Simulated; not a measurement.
**CdWO4 (P2/c): the dielectric response by several routes**

Wanted: ε∞ of CdWO4 (P2/c) from perturbation theory, a sum over states and the RPA step of G0W0, with cost.

Method: linear response on LDA, plane waves, PAW.

**The experiments to reproduce.**

- ε∞ 4.46 ± 0.01: xx component, along a; generalized infrared ellipsometry; 300 K; bulk crystal (polished single crystals, (001) and (010) cuts) (“Anisotropy, phonon modes, and lattice anharmonicity from dielectric function tensor analysis of monoclinic cadmium tungstate”, 2017, arxiv:1701.00813).

This is a report of a sequence of runs, with most program output left out.

### Step 1. Starting point

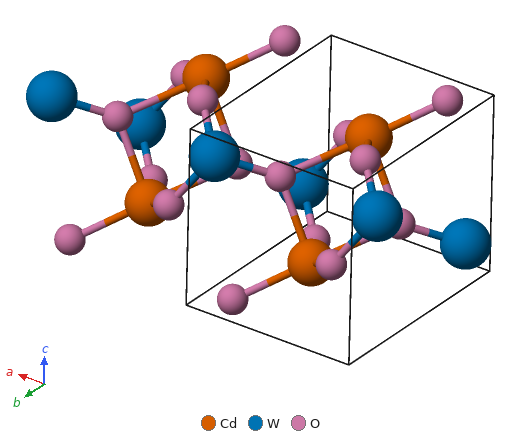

The cell as given, from a free direction (cadmium orange, tungsten blue, oxygen pink). 2×1×1 cells are drawn. Some periodic images of atoms are drawn too.

Structure file:

```cif
data_structure
_symmetry_space_group_name_H-M 'P2/c'
_symmetry_Int_Tables_number 13
_cell_length_a 5.0400
_cell_length_b 5.8701
_cell_length_c 5.0841
_cell_angle_alpha 90.000
_cell_angle_beta 91.476
_cell_angle_gamma 90.000
_cell_volume 150.36
loop_
_atom_site_label
_atom_site_type_symbol
_atom_site_symmetry_multiplicity
_atom_site_Wyckoff_symbol
_atom_site_fract_x
_atom_site_fract_y
_atom_site_fract_z
_atom_site_occupancy
Cd1 Cd 2 f 0.50000 0.69729 0.25000 1
W1 W 2 e 0.00000 0.17855 0.25000 1
O1 O 4 g 0.20180 0.09550 0.95040 1
O2 O 4 g 0.24200 0.37030 0.38390 1
```

The cell and positions come from the Crystallography Open Database and are kept as given unless a step says otherwise. Spin-orbit coupling is left out unless a step names it. The default PAW set here is soft_2. Its files were made with PBE.

### Step 2. Response to a homogeneous field

The response to a uniform field gives ε∞, a yardstick for the screening that GW builds on its mesh.

This step: dielectric response by perturbation theory, LDA, plane waves, PAW.

Contents of input.yaml:

```yaml
crystal:
  lattice:
    - [5.04, 0.0, 0.0]
    - [0.0, 5.8701, 0.0]
    - [-0.1309573182, 0.0, 5.0824131071]
  atoms:
    - { symbol: Cd, position: [0.5, 0.69729, 0.25] }
    - { symbol: Cd, position: [0.5, 0.30271, 0.75] }
    - { symbol: W, position: [0.0, 0.17855, 0.25] }
    - { symbol: W, position: [0.0, 0.82145, 0.75] }
    - { symbol: O, position: [0.2018, 0.0955, 0.9504] }
    - { symbol: O, position: [0.7982, 0.0955, 0.5496] }
    - { symbol: O, position: [0.7982, 0.9045, 0.0496] }
    - { symbol: O, position: [0.2018, 0.9045, 0.4504] }
    - { symbol: O, position: [0.242, 0.3703, 0.3839] }
    - { symbol: O, position: [0.758, 0.3703, 0.1161] }
    - { symbol: O, position: [0.758, 0.6297, 0.6161] }
    - { symbol: O, position: [0.242, 0.6297, 0.8839] }
kpoints:
  mp_grid: { grid: [4, 4, 4] }
hamiltonian:
  xc: lda
scf:
  occupations: { method: fixed }
dielectric: {}
```

Launch:

```bash
$ dft run input.yaml --threads 24 --pin off --max-ram 82944MiB --backend cuda --events-out ev --progress --plain --runs-dir out --devices 1 --max-vram 78GiB
```

It took 8.8 s on 1 × NVIDIA GB200 (shared by 2 runs) with 24 threads of Arm Neoverse V2, shared host; peak memory 2.8 GiB.

This step gave:

* stated error of ε∞: 0.021

One over ε∞ averages 0.20, somewhat under the quarter of exact exchange in PBE0.

High-frequency dielectric tensor:

```
5.16 0.00 0.05
0.00 4.77 0.00
0.05 0.00 5.35
```

Born effective charge (e), principal values of the symmetric part by kind of site:

| atom | atoms with these values | low | middle | high | mean |
| --- | --- | --- | --- | --- | --- |
| Cd1 | 2 | 2.66 | 2.66 | 3.45 | 2.92 |
| W3 | 2 | 5.27 | 5.62 | 7.05 | 5.98 |
| O5 | 4 | -3.80 | -2.23 | -0.96 | -2.33 |
| O9 | 4 | -4.09 | -1.36 | -0.91 | -2.12 |

In full for O9:

```
-2.38 -1.20 -0.79
-1.40 -2.27 -0.59
-1.03 -0.56 -1.71
```

### Step 3. Independent-particle spectrum

The independent-particle spectrum shows where the oscillator strength lies, before excitons and local fields.

This step: independent-particle optics on LDA, plane waves, PAW.

input.yaml: that of step 2 with these lines changed.

```diff
@@ -19,3 +19,3 @@
 kpoints:
-  mp_grid: { grid: [4, 4, 4] }
+  mp_grid: { grid: [6, 4, 6] }
 hamiltonian:
@@ -24,2 +24,4 @@
   occupations: { method: fixed }
-dielectric: {}
+  n_extra_bands: 103
+output:
+  optics: { e_range: [0, 25], de: 0.1, sigma: 0.2 }
```

Elapsed: 9.9 s, on 1 × NVIDIA GB200 (shared by 2 runs) with 24 threads; peak memory 4.7 GiB.

Numbers from this step:

```yaml
eps_infinity_without_local_fields_xx_yy_zz: 6.344, 5.492, 5.802
electrons_in_the_f_sum_xx_yy_zz: 77.27, 77.25, 76.96
bands_in_the_explicit_sum_the_static_value_is_completed_to_all_bands: 161
```

The sum gives ε∞ = 6.34, 5.49 and 5.80 without local fields.

The ε₂ has structure finer than the step of the table below, so its rows give means over 2.5 eV, whole bins alone (the curve runs from 0 to 25 eV). Peaks (eV: height): xx 4.60: 13.2; yy 4.40: 7.90, 9.90: 4.66; zz 5.20: 9.53, 9.00: 4.78.

Independent particles, no local fields, Gaussian width 0.2 eV. Table of ε₂ by photon energy; means over each step:

| photon energy (eV) | xx | yy | zz |
| --- | --- | --- | --- |
| 2.5 | 0.548 | 0.271 | 0.385 |
| 5.0 | 7.92 | 5.59 | 6.54 |
| 7.5 | 3.63 | 3.70 | 3.93 |
| 10.0 | 3.60 | 3.78 | 3.46 |
| 12.5 | 2.06 | 2.22 | 2.03 |
| 15.0 | 1.81 | 1.93 | 1.88 |
| 17.5 | 1.40 | 1.46 | 1.64 |
| 20.0 | 1.19 | 1.24 | 1.29 |
| 22.5 | 0.964 | 0.903 | 0.876 |

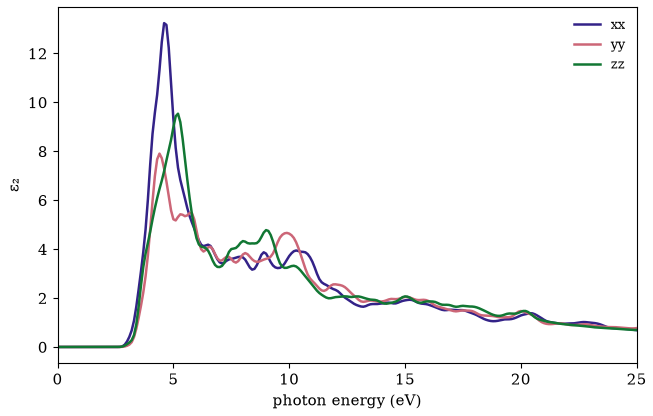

ε₂ against photon energy.

The loss function has structure finer than the step of the table below, so its rows give means over 2 eV, whole bins alone (the curve runs from 0 to 25 eV). Peaks (eV: height): xx 18.5: 0.818, 23.8: 1.01; yy 21.0: 0.947; zz 23.1: 0.992.

Independent particles, no local fields, Gaussian width 0.2 eV. The loss function by photon energy; means over each step:

| photon energy (eV) | xx | yy | zz |
| --- | --- | --- | --- |
| 2 | 1.5e-4 | 5.2e-5 | 1.1e-4 |
| 4 | 0.0394 | 0.0501 | 0.0391 |
| 6 | 0.195 | 0.161 | 0.176 |
| 8 | 0.232 | 0.196 | 0.187 |
| 10 | 0.251 | 0.234 | 0.294 |
| 12 | 0.441 | 0.406 | 0.440 |
| 14 | 0.501 | 0.461 | 0.451 |
| 16 | 0.552 | 0.529 | 0.495 |
| 18 | 0.712 | 0.659 | 0.610 |
| 20 | 0.677 | 0.709 | 0.715 |
| 22 | 0.833 | 0.866 | 0.958 |
| 24 | 0.947 | 0.839 | 0.961 |

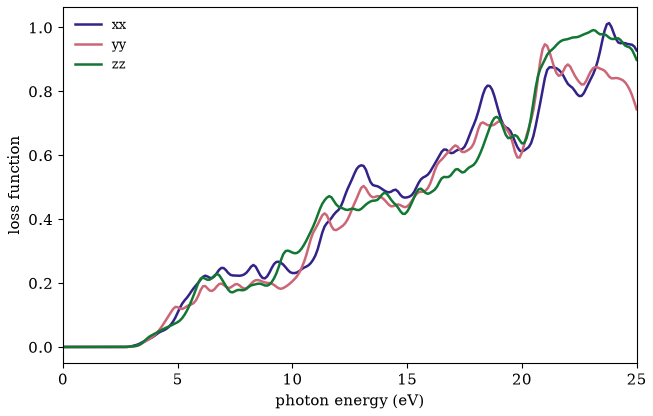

Loss function against photon energy.

Independent particles, no local fields, Gaussian width 0.2 eV. The ε₁ by photon energy:

| photon energy (eV) | xx | yy | zz |
| --- | --- | --- | --- |
| 0 | 6.27 | 5.42 | 5.73 |
| 2 | 7.11 | 5.99 | 6.37 |
| 4 | 12.5 | 10.2 | 9.57 |
| 6 | 0.823 | 2.02 | 1.02 |
| 8 | 1.52 | 2.50 | 2.24 |
| 10 | 1.50 | 1.02 | 0.616 |
| 12 | 0.0483 | 0.611 | 0.694 |
| 14 | 0.684 | 0.758 | 0.694 |
| 16 | 0.396 | 0.371 | 0.625 |
| 18 | 0.283 | 0.362 | 0.375 |
| 20 | 0.668 | 0.504 | 0.434 |
| 22 | 0.496 | 0.444 | 0.332 |
| 24 | 0.440 | 0.553 | 0.462 |

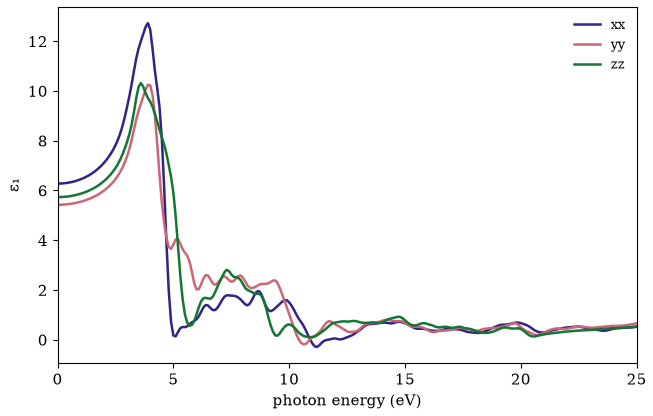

ε₁, plotted against photon energy.

### Step 4. RPA screening from the G0W0 run

G0W0 replaces the xc potential by the self-energy, built once from these orbitals. Only a window of levels is corrected, while the sums run over the empty bands that the input names.

This step: G0W0 on LDA, plane waves, PAW.

input.yaml: that of step 3 with these lines changed.

```diff
@@ -19,3 +19,3 @@
 kpoints:
-  mp_grid: { grid: [6, 4, 6] }
+  mp_grid: { grid: [4, 2, 4] }
 hamiltonian:
@@ -24,4 +24,7 @@
   occupations: { method: fixed }
-  n_extra_bands: 103
-output:
-  optics: { e_range: [0, 25], de: 0.1, sigma: 0.2 }
+gw:
+  n_empty_bands: 691
+  ecut_chi: 160.0
+  qp_bands: [v4, c4]
+  qp_kpoints: band_edges
+  screening: { model: contour_deformation }
```

It took 39 s on 1 × NVIDIA GB200 (shared by 2 runs) with 24 threads; peak memory 3.6 GiB; 2.2 min of CPU time.

Numbers from this step:

- bands summed: 749
- RPA ε∞ on this mesh (eigenvalues): 4.687, 5.022, 5.229
- plane waves in the screening matrix: 685
- G0W0 gap on the mesh: 4.491 eV
- k of the valence top: 0, -0.5, 0
- k of the conduction bottom: 0, -0.5, 0
- starting gap on the mesh: 2.974 eV
- least direct G0W0 gap on the computed points: 4.491 eV

The gap on the mesh goes from 2.97 eV to 4.49 eV, a correction of +1.52 eV. Between the two edge states, bare exchange in place of the xc potential would open the gap by 10.37 eV, and correlation takes back 8.85 eV.

Mean over the mesh in bins of 0.25 1/Å. Static inverse dielectric function, diagonal against length of q+G:

| length of q+G (Å⁻¹) | static inverse dielectric function, diagonal |
| --- | --- |
| 0.31 | 0.215 |
| 0.57 | 0.262 |
| 1.03 | 0.365 |
| 1.25 | 0.422 |
| 1.74 | 0.546 |
| 1.99 | 0.606 |
| 2.50 | 0.705 |
| 2.76 | 0.745 |
| 3.26 | 0.808 |
| 3.51 | 0.832 |
| 4.00 | 0.870 |
| 4.26 | 0.886 |
| 4.75 | 0.913 |
| 5.00 | 0.924 |
| 5.50 | 0.944 |
| 5.75 | 0.952 |
| 6.25 | 0.965 |
| 6.43 | 0.969 |

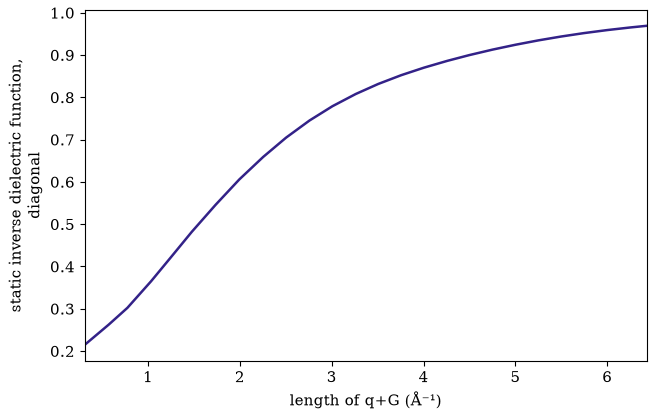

Static inverse dielectric function, diagonal against length of q+G.

### Step 5. The values together

Times are wall times on 1 × NVIDIA GB200 (shared by 2 runs) with 24 threads of Arm Neoverse V2, shared host, good to a factor of about two.

| method | mesh | ε∞, low | middle | high | mean | time |
| --- | --- | --- | --- | --- | --- | --- |
| perturbation theory (local fields and xc kernel) | 4×4×4 (response on 64 points) | 4.77 | 5.14 | 5.36 | 5.09 | 8.8 s |
| sum over states (no local fields) | 6×4×6 | 5.49 | 5.80 | 6.34 | 5.88 | 9.9 s |
| RPA with local fields, on the GW mesh | 4×2×4 | 4.69 | 5.02 | 5.23 | 4.98 | 39 s |

### Step 6. Summary of results

| Property | Result |
| --- | --- |
| perturbation theory (local fields and xc kernel) | 4.77, 5.14, 5.36 |
| sum over states (no local fields) | 5.49, 5.80, 6.34 |
| RPA with local fields, on the GW mesh | 4.69, 5.02, 5.23 |

What this shows: Mean Born effective charge: Cd1 2.92, W3 5.98, O5 -2.33, O9 -2.12 e. The ε₂ (xx) has its highest peak at 4.6 eV. The most distinct maxima of the loss function (xx) lie at 18.5 and 23.8 eV, the highest at 23.8 eV. The sum without local fields gives 5.88 in the mean against 5.09 by perturbation theory; local fields lower ε∞ and the xc kernel gives part of it back, though the sum also carries the error of its own mesh. The RPA values on the 4×2×4 mesh average 0.98 times those of perturbation theory (means 4.98 and 5.09). Without the xc kernel RPA should lie a little lower, and the mean does, by little. Against experiment, the principal values 4.77, 5.14 and 5.36 of the first method stand beside the measured 4.46 ± 0.01 (xx component, along a, 2017). LDA usually puts the gap too low, which tends to raise ε∞. Ions are clamped, so the lattice part of the static constant is not in these numbers.

[Paths, hosts, dates, memory and timing lines, banners, echoed tables and standing remarks are left out of the program output.]

[Logs are printed without paths, hosts, clocks, repeated set-up lines and the standing remarks that a program may print on its own settings, such as how far it seeks lower states.]

[Runs of the session that timed out or met a known fault of the program may be left out.]

[Cells called generated may have been cut or substituted from an entry of the Crystallography Open Database or the Materials Project.]

[Hosts, paths, dates, database ids (printed as entryN), source tags and the programs' standing remarks are cut or masked in the printed files.]
